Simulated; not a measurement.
# Zn3CdS4 (P-43m): relaxation of cell and ions

The task is a relaxation of cell and ions, for Zn3CdS4 (P-43m).

Computed with an electronic-structure code through its Python package. Level of theory: DFT r2SCAN, plane waves, PAW.

## Step 1: Starting point

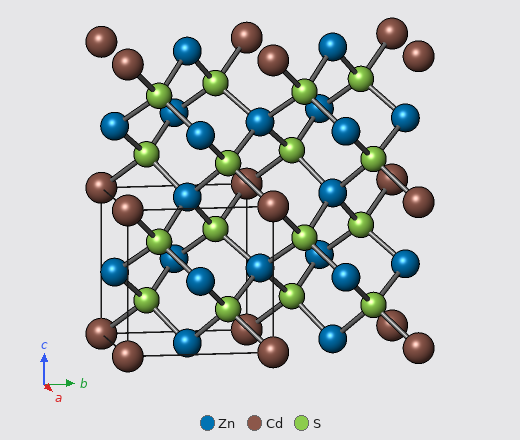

The starting structure, viewed slightly off an axis; zinc blue, cadmium brown, sulfur green. 1×2×2 cells are drawn. Atoms on cell faces are repeated.

No structure file is read: the coordinates are typed or built in the script.

## Step 2: Script

Contents of zn3cds4.py:

```python
'''Relax cell and ions of Zn3CdS4.'''

import dft as az
import numpy as np

def edges_and_angles(cell):
    cell = np.asarray(cell)
    a, b, c = np.linalg.norm(cell, axis=1)
    cosines = cell[1] @ cell[2] / (b * c), cell[0] @ cell[2] / (a * c), cell[0] @ cell[1] / (a * b)
    return (a, b, c, *np.degrees(np.arccos(cosines)))

lattice = az.Lattice.of(
    (5.511012, 0.0, 0.0),
    (0.0, 5.511012, 0.0),
    (0.0, 0.0, 5.511012),
)
sites = [
    ('Zn', (0.0, 0.5, 0.5)),
    ('Zn', (0.5, 0.0, 0.5)),
    ('Zn', (0.5, 0.5, 0.0)),
    ('Cd', (0.0, 0.0, 0.0)),
    ('S', (0.26268, 0.26268, 0.26268)),
    ('S', (0.73732, 0.73732, 0.26268)),
    ('S', (0.26268, 0.73732, 0.73732)),
    ('S', (0.73732, 0.26268, 0.73732)),
]
xtal = az.Crystal(lattice=lattice)
for symbol, position in sites:
    xtal = xtal.atom(symbol, position)

# part of the cell is held
base = (
    xtal.calculation()
    .functional(az.Functional.R2SCAN)
    .basis(630)
    .accuracy('medium')
    .kpoints(spacing=0.32)
    .occupations('fixed')
    .scf(lower_state_search='off')
    .relax(max_steps=100, max_displacement=0.1, fix_cell=['c/a', 'angles'])
)
steps = []


def follow(event):
    if event['event'] != 'relax_step':
        return
    row = event['data']
    steps.append(row)
    print(f'step {row["step"]:3d}  E = {row["lagrangian_ev"]:.5f} eV  largest force component = {row["allowed_force_max_ev_ang"]:.4f} eV/A  P = {row["pressure_gpa"]:.3f} GPa')


res = base.session().plan(threads=1).execute(on_event=follow)
summary = res.report

first, last = steps[0], steps[-1]
symbols = [site.symbol for site in res.lattice.sites]
print(f'energy gained {first["lagrangian_ev"] - last["lagrangian_ev"]:.4f} eV in {len(steps) - 1} steps')
for label, vectors in (('before', first['cell_ang']), ('after', res.lattice.cell_ang)):
    print(label, 'a b c (A) {:.4f} {:.4f} {:.4f}  angles {:.2f} {:.2f} {:.2f}'.format(*edges_and_angles(vectors)), f' V = {abs(np.linalg.det(vectors)):.3f} A^3')
print('final stress xx yy zz (GPa, compression positive):', np.round(np.diag(summary['stress_gpa']), 3) + 0.0)

print('relaxed fractional positions')
for site in res.lattice.sites:
    print(f'  {site.symbol:2s}', ' '.join(f'{v % 1:8.5f}' for v in np.round(site.position_frac, 5)))

print('atom   start x y z (A)              end x y z (A)')
for symbol, a, b in zip(symbols, first['positions_ang'], last['positions_ang']):
    print(f'{symbol:3s}', ' '.join(f'{v:8.4f}' for v in a), '  ', ' '.join(f'{v:8.4f}' for v in b))

change = np.array(last['positions_ang']) @ np.linalg.inv(last['cell_ang']) - np.array(first['positions_ang']) @ np.linalg.inv(first['cell_ang'])
moved = np.linalg.norm(change @ np.array(last['cell_ang']), axis=1)
print('displacement within the cell, strain taken out (A):', ' '.join(f'{s}:{d:.3f}' for s, d in zip(symbols, moved)))

energy = summary['free_energy_ev']
print('Zn3CdS4: {:.6f} eV = {:.6f} Ry = {:.6f} Ha'.format(energy, energy / 13.605693, energy / 27.211386))
print('Fermi level {:.4f} eV, {} k-points, {} symmetry operations'.format(summary['fermi_energy_ev'], summary['n_kpoints'], summary['n_symmetry_ops']))
```

## Step 3: The input behind the calls

The engine receives this input:

```yaml
crystal:
  lattice:
    - [5.511012, 0.0, 0.0]
    - [0.0, 5.511012, 0.0]
    - [0.0, 0.0, 5.511012]
  atoms:
    - { symbol: Zn, position: [0.0, 0.5, 0.5] }
    - { symbol: Zn, position: [0.5, 0.0, 0.5] }
    - { symbol: Zn, position: [0.5, 0.5, 0.0] }
    - { symbol: Cd, position: [0.0, 0.0, 0.0] }
    - { symbol: S, position: [0.26268, 0.26268, 0.26268] }
    - { symbol: S, position: [0.73732, 0.73732, 0.26268] }
    - { symbol: S, position: [0.26268, 0.73732, 0.73732] }
    - { symbol: S, position: [0.73732, 0.26268, 0.73732] }
accuracy: medium
basis:
  ecutwfc: 630.0
kpoints:
  mp_grid:
    kspacing: 0.32
hamiltonian:
  xc: r2scan
scf:
  lower_state_search: "off"
  occupations:
    method: fixed
relax:
  max_steps: 100
  max_displacement: 0.1
  cell:
    fix: [c/a, angles]
```

## Step 4: The run

Command:

```console
> python zn3cds4.py
```

The log of the run:

```text
DeckWarning: crystal.symmetry: narrowed to the stabiliser of the fixed cell quantities (relax.cell.fix) — unitary ops 24 → 8. The narrowing is safe, since a smaller group never makes results wrong: the run goes on under it, on as many k-points as the starting group would need, or more. Excluded: 16 operations that would move a fixed cell quantity at a test strain (relax.cell.fix fixes alpha, [...]
step   1  E = -21875.82958 eV  largest force component = 0.0080 eV/A  P = -0.011 GPa
step   2  E = -21875.82958 eV  largest force component = 0.0080 eV/A  P = -0.011 GPa
energy gained 0.0000 eV in 1 steps
before a b c (A) 5.5110 5.5110 5.5110  angles 90.00 90.00 90.00  V = 167.376 A^3
after a b c (A) 5.5110 5.5110 5.5110  angles 90.00 90.00 90.00  V = 167.376 A^3
final stress xx yy zz (GPa, compression positive): [-0.011 -0.011 -0.011]
relaxed fractional positions
  Zn  0.00000  0.50000  0.50000
  Zn  0.50000  0.00000  0.50000
  Zn  0.50000  0.50000  0.00000
  Cd  0.00000  0.00000  0.00000
  S   0.26268  0.26268  0.26268
  S   0.73732  0.73732  0.26268
  S   0.26268  0.73732  0.73732
  S   0.73732  0.26268  0.73732
atom   start x y z (A)              end x y z (A)
Zn    0.0000   2.7555   2.7555      0.0000   2.7555   2.7555
Zn    2.7555   0.0000   2.7555      2.7555   0.0000   2.7555
Zn    2.7555   2.7555   0.0000      2.7555   2.7555   0.0000
Cd    0.0000   0.0000   0.0000      0.0000   0.0000   0.0000
S     1.4476   1.4476   1.4476      1.4476   1.4476   1.4476
S     4.0634   4.0634   1.4476      4.0634   4.0634   1.4476
S     1.4476   4.0634   4.0634      1.4476   4.0634   4.0634
S     4.0634   1.4476   4.0634      4.0634   1.4476   4.0634
displacement within the cell, strain taken out (A): Zn:0.000 Zn:0.000 Zn:0.000 Cd:0.000 S:0.000 S:0.000 S:0.000 S:0.000
Zn3CdS4: -21875.829582 eV = -1607.843833 Ry = -803.921916 Ha
Fermi level 5.8870 eV, 18 k-points, 8 symmetry operations
```

(Warnings from the package without file and line, shortened.)

Run time: 65 s. Hardware: 1 thread of Intel Xeon Platinum 8259CL at 2.50GHz (Skylake/Cascade Lake), shared host; peak memory 1 GiB.

## Step 5: Size and end state of the run

From the engine's report, whether the script printed it or not:

```csv
item,value
SCF cycles in all,14
k-points solved,18
plane waves,6031
bands,48
valence electrons,80
free energy (eV),-21875.82958
Fermi level (eV),5.887
"lowest empty less highest filled level on the mesh, by band count (eV)",2.296
pressure (GPa; positive when compressed),-0.01
```

## Step 6: Path of the relaxation

The steps of the relaxation:

| step | energy from step 1 (eV/cell) | largest force component (eV/Å) | pressure (GPa) | volume (Å³) |
| --- | --- | --- | --- | --- |
| 1 | 0.0000 | 0.0080 | -0.01 | 167.38 |
| 2 | 0.0000 | 0.0080 | -0.01 | 167.38 |

Step 1 is the start.

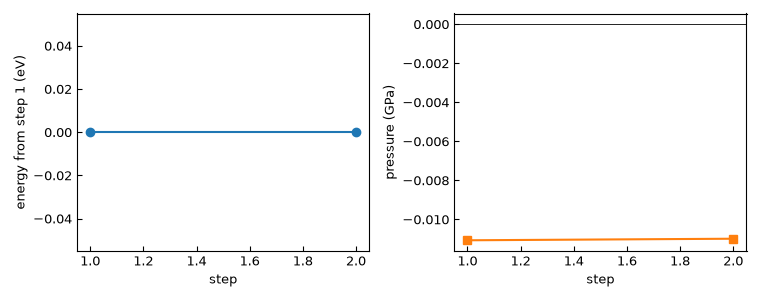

Energy and pressure along the relaxation.

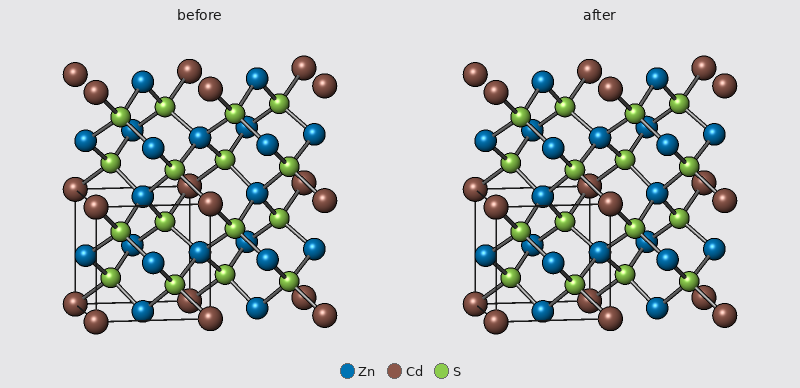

Before and after, at one scale. The change is too small to see at this scale.

|  | before | after | change |
| --- | --- | --- | --- |
| a (Å) | 5.511 | 5.511 | 0.0 % |
| b (Å) | 5.511 | 5.511 | 0.0 % |
| c (Å) | 5.511 | 5.511 | 0.0 % |
| volume (Å³/atom) | 20.92 | 20.92 | 0.0 % |
| shortest distance (Å) | 2.349 | 2.349 | 0.0 % |
| space group (0.01 Å) | P-43m | P-43m | same |

## Step 7: Summary of results

| quantity | value |
| --- | --- |
| free energy | -21875.8296 eV (-2734.4787 eV/atom) |
| moves of the relaxation | 0 |
| energy gained | 0.0 meV/atom |
| last largest force component | 0.0080 eV/Å |

**Reading.** After 0 moves the largest shift is 0.000 Å. The start was already close to the minimum. What to keep in mind:
- The settings weren't tested for convergence.
- With fixed filling the reported Fermi level is the top filled level among the k-points of the SCF.
- An absolute Fermi energy rests on an arbitrary zero of the periodic potential and has no direct meaning.
- Energies along a relaxation are free energies, and a last row that repeats the one before re-solves the same geometry more tightly.
- The structure comes from a database of computed cells and needn't be a stable or known phase.
